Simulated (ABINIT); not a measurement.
## LiHF2 (C2/m): G0W0 in ABINIT against the wavefunction cutoff in GW

How does the gap of LiHF2 (C2/m) converge in the wavefunction cutoff in GW?

Main program and level: ABINIT 10.8.3; PBEsol and many-body steps on it, plane waves.

## (1) The starting structure

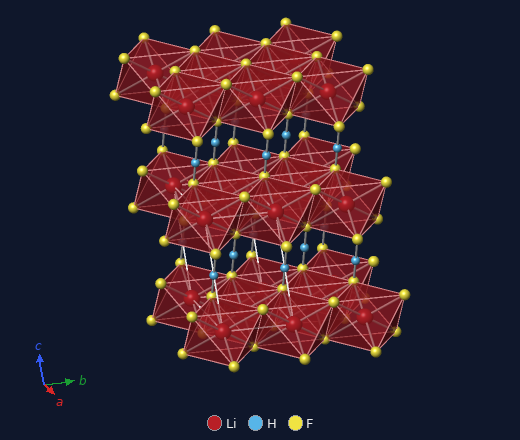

The cell as given, slightly off an axis (lithium red, hydrogen blue, fluorine yellow). 1×2×2 cells are drawn. This picture shows the conventional cell, with its axes. Some periodic images of atoms are drawn too.

As a file:

```cif
data_structure
_symmetry_space_group_name_H-M 'C2/m'
_symmetry_Int_Tables_number 12
_cell_length_a 5.0950
_cell_length_b 3.0698
_cell_length_c 4.9029
_cell_angle_alpha 90.000
_cell_angle_beta 121.024
_cell_angle_gamma 90.000
_cell_volume 65.71
loop_
_atom_site_label
_atom_site_type_symbol
_atom_site_symmetry_multiplicity
_atom_site_Wyckoff_symbol
_atom_site_fract_x
_atom_site_fract_y
_atom_site_fract_z
_atom_site_occupancy
Li1 Li 2 a 0.00000 0.00000 0.00000 1
H1 H 2 c 0.00000 0.00000 0.50000 1
F1 F 4 i 0.70980 0.50000 0.75070 1
```

The cell and positions are those that the Materials Project relaxed with its own functionals (PBE, PBE+U or r2SCAN), kept fixed.

## (2) Screening, 4×4×2 mesh, 22 bands, screening to 106.1 eV

This step: ABINIT 10.8.3; RPA screening on PBEsol, plane waves, norm-conserving pseudopotentials.

The RPA dielectric matrix is built and inverted for each q.

Contents of run.abi:

```
acell 3*1.0 Angstrom
rprim 
  2.547496000000 -1.534899000000 0.000000000000
  2.547496000000 1.534899000000 0.000000000000
  -2.526944000000 -0.000000000000 4.201520000000
ntypat 3
znucl 3 1 9
natom 4
typat 1 2 3 3
xred 
  0.000000000000 0.000000000000 0.000000000000
  0.000000000000 0.000000000000 0.500000000000
  0.209803000000 0.209803000000 0.750702000000
  0.790197000000 0.790197000000 0.249298000000
pp_dirpath "pseudos"
pseudos "Li.upf, H.upf, F.upf"
ecut 36
ngkpt 4 4 2
nshiftk 1
shiftk 0 0 0
kptopt 1
chksymbreak 0
istwfk *1
occopt 1
irdwfk 1
optdriver 3
nband 22
ecuteps 3.9
inclvkb 2
awtr 1
symchi 1
ecutwfn 10.8
indata_prefix "in"
outdata_prefix "out"
tmpdata_prefix "tmp"
```

The run is started by

```sh
$ OMP_NUM_THREADS=1 mpirun -n 4 abinit run.abi > log
```

The log of the run:

```text
.Version 10.8.3 of ABINIT. v10.8.2 released Aug 2026.

 Symmetries : space group C2/m (# 12); Bravais mC (1-face-center monocl.)
[... echo of the input left out ...]
== DATASET  1 ==================================================================
-   mpi_nproc: 4, omp_nthreads: 1 (-1 if OMP is not activated)

--- !DatasetInfo
iteration_state: {dtset: 1, }
dimensions: {natom: 4, nkpt: 14, mband: 22, nsppol: 1, nspinor: 1, nspden: 1, mpw: 388, }
cutoff_energies: {ecut:  10.8, pawecutdg:  -1.0, }
electrons: {nelect:   1.80000000E+01, charge:   0.00000000E+00, occopt:   1.00000000E+00, tsmear:   1.00000000E-02, }

 SCREENING: Calculation of the susceptibility and dielectric matrices

 Based on a program developped by R.W. Godby, V. Olevano, G. Onida, and L. Reining.
 Incorporated in ABINIT by V. Olevano, G.-M. Rignanese, and M. Torrent.
.Using double precision arithmetic ; gwpc =  8

[... cell and pseudopotentials left out ...]
--------------------------------------------------------------------------------

 ==== K-mesh for the wavefunctions ====
 Number of points in the irreducible wedge :    14
[... list of points left out ...]
 Together with  4 symmetry operations and time-reversal symmetry
 yields    32 points in the full Brillouin Zone.

 ==== Q-mesh for the screening function ====
 Number of points in the irreducible wedge :    14
[... list of points left out ...]
 Together with  4 symmetry operations and time-reversal symmetry
 yields    32 points in the full Brillouin Zone.

 setmesh: FFT mesh size selected  =    12x   12x   20
          total number of points  =         2880

 vcoul_init : cutoff-mode = AUXILIARY_FUNCTION
 q-points for optical limit:   1
     1)      0.000010    0.000020    0.000030

- screening: taking advantage of time-reversal symmetry
- Maximum band index for partially occupied states nbvw = 9
- Remaining bands to be divided among processors   nbcw = 13
- Number of bands treated by each node ~3

 Number of electrons calculated from density =   17.6703; Expected =   18.0000
 average of density, n =  0.079693
 r_s =    1.4416
 omega_plasma =   27.2311 [eV]

 calculating chi0 at frequencies [eV] :
  1    0.000000E+00    0.000000E+00
  2    0.000000E+00    2.723107E+01

--------------------------------------------------------------------------------
  q-point number  1        q = ( 0.000000, 0.000000, 0.000000) [r.l.u.]
--------------------------------------------------------------------------------
[... chi0 elements left out ...]
 For q-point:  0.000010 0.000020 0.000030
  dielectric constant =   2.1123
  dielectric constant without local fields =   2.1931

  Average fulfillment of the sum rule on Im[epsilon] for q-point    1 :     20.35  [%]
[... wings left out ...]
  q-point number  2        q = ( 0.250000, 0.000000, 0.000000) [r.l.u.]
--------------------------------------------------------------------------------
[... chi0 elements left out ...]
  Average fulfillment of the sum rule on Im[epsilon] for q-point    2 :     32.56  [%]

 [... 12 further q-points ...]
```

The job ended after 2.2 s (4 MPI ranks of Arm Neoverse V2, shared host; peak memory 0.07 GiB; 8.4 s of CPU time).

Numbers from this step:

```
ε∞ with local fields, on this mesh, along the program's q direction : 2.112
the same without local fields                                       : 2.193
plasma frequency                                                    : 27.23 eV
plane waves in the screening matrix                                 : 89
```

Local fields lower ε∞ by 4 %. On a Γ-centred mesh this coarse the value itself is usually too large, while a short band sum pulls it down.

## (3) 10.8 Ha

This step: G0W0 on PBEsol, plane waves, norm-conserving pseudopotentials.

run.abi: that of step 2 with these lines changed.

```diff
@@ -25,8 +25,17 @@
 irdwfk 1
-optdriver 3
+optdriver 4
 nband 22
+gwcalctyp 0
+ecutsigx 10.8
+symsigma 1
+nkptgw 2
+kptgw 
+  0.0000000000 0.0000000000 0.5000000000
+  0.0000000000 0.0000000000 0.0000000000
+bdgw 
+  8 11
+  8 11
 ecuteps 3.9
-inclvkb 2
-awtr 1
-symchi 1
+irdscr 1
+ppmodel 1
 ecutwfn 10.8
```

The log of the run:

```text
.Version 10.8.3 of ABINIT. v10.8.2 released Aug 2026.

 Symmetries : space group C2/m (# 12); Bravais mC (1-face-center monocl.)
[... echo of the input left out ...]
== DATASET  1 ==================================================================
-   mpi_nproc: 4, omp_nthreads: 1 (-1 if OMP is not activated)

--- !DatasetInfo
iteration_state: {dtset: 1, }
dimensions: {natom: 4, nkpt: 14, mband: 22, nsppol: 1, nspinor: 1, nspden: 1, mpw: 388, }
cutoff_energies: {ecut:  10.8, pawecutdg:  -1.0, }
electrons: {nelect:   1.80000000E+01, charge:   0.00000000E+00, occopt:   1.00000000E+00, tsmear:   1.00000000E-02, }

 SIGMA: Calculation of the GW corrections

 Based on a program developped by R.W. Godby, V. Olevano, G. Onida, and L. Reining.
 Incorporated in ABINIT by V. Olevano, G.-M. Rignanese, and M. Torrent.
.Using double precision arithmetic ; gwpc =  8

[... cell and pseudopotentials left out ...]
--------------------------------------------------------------------------------

 ==== K-mesh for the wavefunctions ====
 Number of points in the irreducible wedge :    14
[... list of points left out ...]
 Together with  4 symmetry operations and time-reversal symmetry
 yields    32 points in the full Brillouin Zone.

 ==== Q-mesh for screening function ====
 Number of points in the irreducible wedge :    14
[... list of points left out ...]
 Together with  4 symmetry operations and time-reversal symmetry
 yields    32 points in the full Brillouin Zone.

 vcoul_init : cutoff-mode = AUXILIARY_FUNCTION
 q-points for optical limit:   1
     1)      0.000010    0.000020    0.000030
 setmesh: FFT mesh size selected  =    15x   15x   24
          total number of points  =         5400

 Number of electrons calculated from density =   17.6703; Expected =   18.0000
 average of density, n =  0.079693
 r_s =    1.4416
 omega_plasma =   27.2311 [eV]

 === KS Band Gaps ===
  >>>> For spin  1
   Minimum direct gap =   8.5313 [eV], located at k-point      :   0.0000  0.0000  0.0000
   Fundamental gap    =   8.4081 [eV], Top of valence bands at :   0.0000  0.0000  0.5000
                                       Bottom of conduction at :   0.0000  0.0000  0.0000
 SIGMA fundamental parameters:
 PLASMON POLE MODEL  1
 number of plane-waves for SigmaX                  373
 number of plane-waves for SigmaC and W             89
 number of plane-waves for wavefunctions           373
 number of bands                                    22
 number of independent spin polarizations            1
 number of spinorial components                      1
 number of k-points in IBZ                          14
 number of q-points in IBZ                          14
 number of symmetry operations                       4
 number of k-points in BZ                           32
 number of q-points in BZ                           32
 number of frequencies for dSigma/dE                 9
 frequency step for dSigma/dE [eV]                0.25
 number of omega for Sigma on real axis              0
 max omega for Sigma on real axis  [eV]           0.00
 zcut for avoiding poles [eV]                     0.10

 EPSILON^-1 parameters (SCR file):
 dimension of the eps^-1 matrix on file             89
 dimension of the eps^-1 matrix used                89
 number of plane-waves for wavefunctions           373
 number of bands                                    22
 number of q-points in IBZ                          14
 number of frequencies                               2
 number of real frequencies                          1
 number of imag frequencies                          1

 matrix elements of self-energy operator (all in [eV])

 Perturbative Calculation

--- !SelfEnergy_ee
iteration_state: {dtset: 1, }
kpoint     : [   0.000,    0.000,    0.500, ]
spin       : 1
KS_gap     :    9.591
QP_gap     :   13.872
Delta_QP_KS:    4.281
data: !SigmaeeData |
     Band     E0 <VxcDFT>   SigX SigC(E0)      Z dSigC/dE  Sig(E)    E-E0       E
        8  -2.711 -20.821 -27.281   4.252   0.847  -0.180 -22.692  -1.871  -4.583
        9  -2.601 -21.105 -27.570   4.286   0.847  -0.181 -22.950  -1.845  -4.445
       10   6.990 -10.040  -5.061  -2.272   0.900  -0.111  -7.603   2.437   9.427
       11   9.683 -11.256  -5.681  -2.403   0.894  -0.119  -8.421   2.835  12.518

--- !SelfEnergy_ee
iteration_state: {dtset: 1, }
kpoint     : [   0.000,    0.000,    0.000, ]
spin       : 1
KS_gap     :    8.531
QP_gap     :   12.417
Delta_QP_KS:    3.886
data: !SigmaeeData |
     Band     E0 <VxcDFT>   SigX SigC(E0)      Z dSigC/dE  Sig(E)    E-E0       E
        8  -2.809 -20.988 -27.522   4.300   0.846  -0.182 -22.877  -1.889  -4.698
        9  -2.724 -21.521 -27.383   4.013   0.851  -0.175 -23.094  -1.573  -4.297
       10   5.807 -10.403  -5.529  -2.305   0.900  -0.111  -8.090   2.313   8.121
       11  10.146  -8.492  -3.276  -2.470   0.904  -0.106  -6.009   2.483  12.629

== END DATASET(S) ==============================================================
================================================================================

 -outvars: echo values of variables after computation  --------
           etotal      0.0000000000E+00
            nband          22
             nkpt          14
          spgroup          12
 [... the other variables as echoed above ...]

 Calculation completed.
```

The job ended after 1.9 s (4 MPI ranks; peak memory 0.07 GiB; 7.2 s of CPU time).

Numbers from this step:

```
G0W0 gap on the points computed              : 12.42 eV
starting gap on the mesh                     : 8.408 eV
k of the valence top                         : 0, 0, 0
k of the conduction bottom                   : 0, 0, 0
Z at the valence top                         : 0.851
Z at the conduction bottom                   : 0.9
least direct G0W0 gap on the computed points : 12.42 eV
```

## (4) Screening, 4×4×2 mesh, 22 bands, screening to 106.1 eV

This step: RPA screening on PBEsol, plane waves, norm-conserving pseudopotentials.

run.abi: that of step 3 with these lines changed.

```diff
@@ -25,18 +25,9 @@
 irdwfk 1
-optdriver 4
+optdriver 3
 nband 22
-gwcalctyp 0
-ecutsigx 10.8
-symsigma 1
-nkptgw 2
-kptgw 
-  0.0000000000 0.0000000000 0.5000000000
-  0.0000000000 0.0000000000 0.0000000000
-bdgw 
-  8 11
-  8 11
 ecuteps 3.9
-irdscr 1
-ppmodel 1
-ecutwfn 10.8
+inclvkb 2
+awtr 1
+symchi 1
+ecutwfn 18
 indata_prefix "in"
```

The log of the run:

```text
.Version 10.8.3 of ABINIT. v10.8.2 released Aug 2026.

 Symmetries : space group C2/m (# 12); Bravais mC (1-face-center monocl.)
[... echo of the input left out ...]
== DATASET  1 ==================================================================
-   mpi_nproc: 4, omp_nthreads: 1 (-1 if OMP is not activated)

--- !DatasetInfo
iteration_state: {dtset: 1, }
dimensions: {natom: 4, nkpt: 14, mband: 22, nsppol: 1, nspinor: 1, nspden: 1, mpw: 828, }
cutoff_energies: {ecut:  18.0, pawecutdg:  -1.0, }
electrons: {nelect:   1.80000000E+01, charge:   0.00000000E+00, occopt:   1.00000000E+00, tsmear:   1.00000000E-02, }

 SCREENING: Calculation of the susceptibility and dielectric matrices

 Based on a program developped by R.W. Godby, V. Olevano, G. Onida, and L. Reining.
 Incorporated in ABINIT by V. Olevano, G.-M. Rignanese, and M. Torrent.
.Using double precision arithmetic ; gwpc =  8

[... cell and pseudopotentials left out ...]
--------------------------------------------------------------------------------

 ==== K-mesh for the wavefunctions ====
 Number of points in the irreducible wedge :    14
[... list of points left out ...]
 Together with  4 symmetry operations and time-reversal symmetry
 yields    32 points in the full Brillouin Zone.

 ==== Q-mesh for the screening function ====
 Number of points in the irreducible wedge :    14
[... list of points left out ...]
 Together with  4 symmetry operations and time-reversal symmetry
 yields    32 points in the full Brillouin Zone.

 setmesh: FFT mesh size selected  =    15x   15x   24
          total number of points  =         5400

 vcoul_init : cutoff-mode = AUXILIARY_FUNCTION
 q-points for optical limit:   1
     1)      0.000010    0.000020    0.000030

- screening: taking advantage of time-reversal symmetry
- Maximum band index for partially occupied states nbvw = 9
- Remaining bands to be divided among processors   nbcw = 13
- Number of bands treated by each node ~3

 Number of electrons calculated from density =   17.9613; Expected =   18.0000
 average of density, n =  0.081005
 r_s =    1.4337
 omega_plasma =   27.4544 [eV]

 calculating chi0 at frequencies [eV] :
  1    0.000000E+00    0.000000E+00
  2    0.000000E+00    2.745436E+01

--------------------------------------------------------------------------------
  q-point number  1        q = ( 0.000000, 0.000000, 0.000000) [r.l.u.]
--------------------------------------------------------------------------------
[... chi0 elements left out ...]
 For q-point:  0.000010 0.000020 0.000030
  dielectric constant =   2.0490
  dielectric constant without local fields =   2.1303

  Average fulfillment of the sum rule on Im[epsilon] for q-point    1 :     20.86  [%]
[... wings left out ...]
  q-point number  2        q = ( 0.250000, 0.000000, 0.000000) [r.l.u.]
--------------------------------------------------------------------------------
[... chi0 elements left out ...]
  Average fulfillment of the sum rule on Im[epsilon] for q-point    2 :     32.82  [%]

 [... 12 further q-points ...]
```

Wall time 2.7 s (4 MPI ranks); peak memory 0.08 GiB.

This step gave:

```yaml
eps_infinity_with_local_fields_on_this_mesh_along_the_program_s_q_direction: 2.049
the_same_without_local_fields: 2.130
plasma_frequency: 27.45 eV
plane_waves_in_the_screening_matrix: 89
```

## (5) 18 Ha

The self-energy is evaluated for the states that the input lists, and the levels follow from it, in one-shot runs by the linearised quasiparticle equation.

This step: G0W0 on PBEsol, plane waves, norm-conserving pseudopotentials.

run.abi: that of step 4 with these lines changed.

```diff
@@ -25,8 +25,17 @@
 irdwfk 1
-optdriver 3
+optdriver 4
 nband 22
+gwcalctyp 0
+ecutsigx 18
+symsigma 1
+nkptgw 2
+kptgw 
+  0.0000000000 0.0000000000 0.5000000000
+  0.0000000000 0.0000000000 0.0000000000
+bdgw 
+  8 11
+  8 11
 ecuteps 3.9
-inclvkb 2
-awtr 1
-symchi 1
+irdscr 1
+ppmodel 1
 ecutwfn 18
```

The log of the run:

```text
.Version 10.8.3 of ABINIT. v10.8.2 released Aug 2026.

 Symmetries : space group C2/m (# 12); Bravais mC (1-face-center monocl.)
[... echo of the input left out ...]
== DATASET  1 ==================================================================
-   mpi_nproc: 4, omp_nthreads: 1 (-1 if OMP is not activated)

--- !DatasetInfo
iteration_state: {dtset: 1, }
dimensions: {natom: 4, nkpt: 14, mband: 22, nsppol: 1, nspinor: 1, nspden: 1, mpw: 828, }
cutoff_energies: {ecut:  18.0, pawecutdg:  -1.0, }
electrons: {nelect:   1.80000000E+01, charge:   0.00000000E+00, occopt:   1.00000000E+00, tsmear:   1.00000000E-02, }

 SIGMA: Calculation of the GW corrections

 Based on a program developped by R.W. Godby, V. Olevano, G. Onida, and L. Reining.
 Incorporated in ABINIT by V. Olevano, G.-M. Rignanese, and M. Torrent.
.Using double precision arithmetic ; gwpc =  8

[... cell and pseudopotentials left out ...]
--------------------------------------------------------------------------------

 ==== K-mesh for the wavefunctions ====
 Number of points in the irreducible wedge :    14
[... list of points left out ...]
 Together with  4 symmetry operations and time-reversal symmetry
 yields    32 points in the full Brillouin Zone.

 ==== Q-mesh for screening function ====
 Number of points in the irreducible wedge :    14
[... list of points left out ...]
 Together with  4 symmetry operations and time-reversal symmetry
 yields    32 points in the full Brillouin Zone.

 vcoul_init : cutoff-mode = AUXILIARY_FUNCTION
 q-points for optical limit:   1
     1)      0.000010    0.000020    0.000030
 setmesh: FFT mesh size selected  =    20x   20x   32
          total number of points  =        12800

 Number of electrons calculated from density =   17.9613; Expected =   18.0000
[...]
number of omega for Sigma on real axis              0
 max omega for Sigma on real axis  [eV]           0.00
 zcut for avoiding poles [eV]                     0.10

 EPSILON^-1 parameters (SCR file):
 dimension of the eps^-1 matrix on file             89
 dimension of the eps^-1 matrix used                89
 number of plane-waves for wavefunctions           819
 number of bands                                    22
 number of q-points in IBZ                          14
 number of frequencies                               2
 number of real frequencies                          1
 number of imag frequencies                          1

 matrix elements of self-energy operator (all in [eV])

 Perturbative Calculation

--- !SelfEnergy_ee
iteration_state: {dtset: 1, }
kpoint     : [   0.000,    0.000,    0.500, ]
spin       : 1
KS_gap     :    9.591
QP_gap     :   14.182
Delta_QP_KS:    4.591
data: !SigmaeeData |
     Band     E0 <VxcDFT>   SigX SigC(E0)      Z dSigC/dE  Sig(E)    E-E0       E
        8  -2.711 -22.282 -29.893   4.844   0.832  -0.201 -24.585  -2.303  -5.014
        9  -2.601 -22.564 -30.161   4.881   0.832  -0.202 -24.823  -2.259  -4.859
       10   6.990 -10.408  -5.579  -2.233   0.899  -0.113  -8.075   2.332   9.323
[...]
--- !SelfEnergy_ee
iteration_state: {dtset: 1, }
kpoint     : [   0.000,    0.000,    0.000, ]
spin       : 1
KS_gap     :    8.531
QP_gap     :   12.742
Delta_QP_KS:    4.211
data: !SigmaeeData |
     Band     E0 <VxcDFT>   SigX SigC(E0)      Z dSigC/dE  Sig(E)    E-E0       E
[...]
10   5.807 -10.745  -6.027  -2.276   0.900  -0.111  -8.547   2.198   8.005
       11  10.146  -8.587  -3.409  -2.455   0.905  -0.105  -6.123   2.464  12.611

== END DATASET(S) ==============================================================
================================================================================

 -outvars: echo values of variables after computation  --------
           etotal      0.0000000000E+00
            nband          22
             nkpt          14
          spgroup          12
 [... the other variables as echoed above ...]

 Calculation completed.
```

Run time: 1.9 s. Hardware: 4 MPI ranks; peak memory 0.08 GiB; 7.4 s of CPU time.

Numbers from this step:

* G0W0 gap on the points computed: 12.74 eV
* starting gap on the mesh: 8.408 eV
* k of the valence top: 0, 0, 0
* k of the conduction bottom: 0, 0, 0
* Z at the valence top: 0.836
* Z at the conduction bottom: 0.9
* least direct G0W0 gap on the computed points: 12.74 eV

The gap on the mesh goes from 8.41 eV to 12.74 eV, a correction of +4.33 eV.

(Continued in part 2 of 2.)

[Paths, hosts, dates, memory and timing lines, banners, echoed tables and standing remarks are left out of the program output.]

[Logs are printed without paths, hosts, clocks, repeated set-up lines and the standing remarks that a program may print on its own settings, such as how far it seeks lower states.]

[Runs of the session that timed out or met a known fault of the program may be left out.]

[Hosts, paths, dates, database ids (printed as entryN), source tags and the programs' standing remarks are cut or masked in the printed files.]

[G0W0 gaps are taken among the corrected bands and points alone; a level outside them can change the order at an edge.]

[Where the unnamed code stands beside ABINIT at settings called matched, ABINIT's density can come from a denser mesh and the files from another edition; pairs whose starting gaps differed by over 0.03 eV were left out, so agreement reads better than it is.]
